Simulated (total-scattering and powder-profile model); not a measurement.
# Distances between atoms in FePO₄: the function G(r)

FePO₄, orthorhombic, space group Cmcm (No. 63), with a = 5.274 Å, b = 7.927 Å and c = 6.450 Å (computed by DFT). G(r) = 4πr(ρ(r) − ρ₀) was simulated for neutrons from the atoms' positions and thermal motion, cut at Q = 40 Å⁻¹ as a measurement would be.

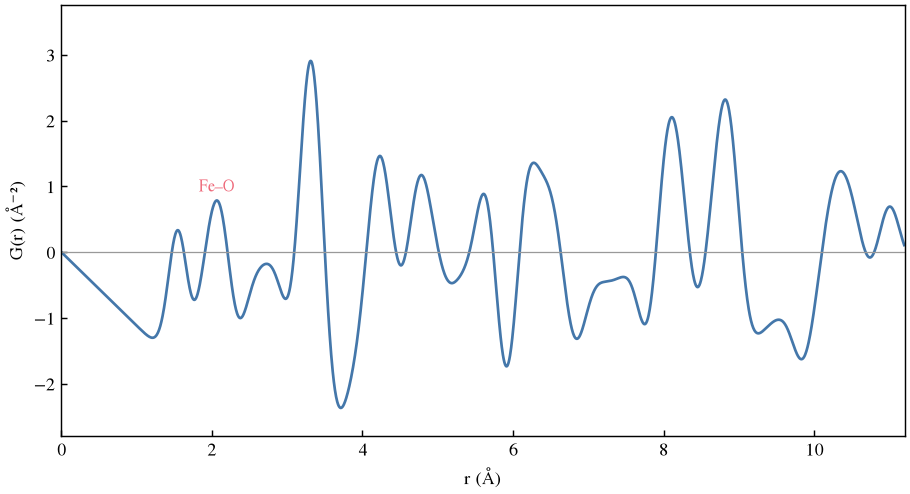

The first peak, at 1.55 Å, comes from P–O pairs: in the structure P has four O neighbours at 1.53 to 1.58 Å. Next come Fe–O pairs at 1.93 Å. Below the first distance there are no pairs, so G(r) falls along −4πρ₀r, here with ρ₀ = 0.089 atoms/Å³.
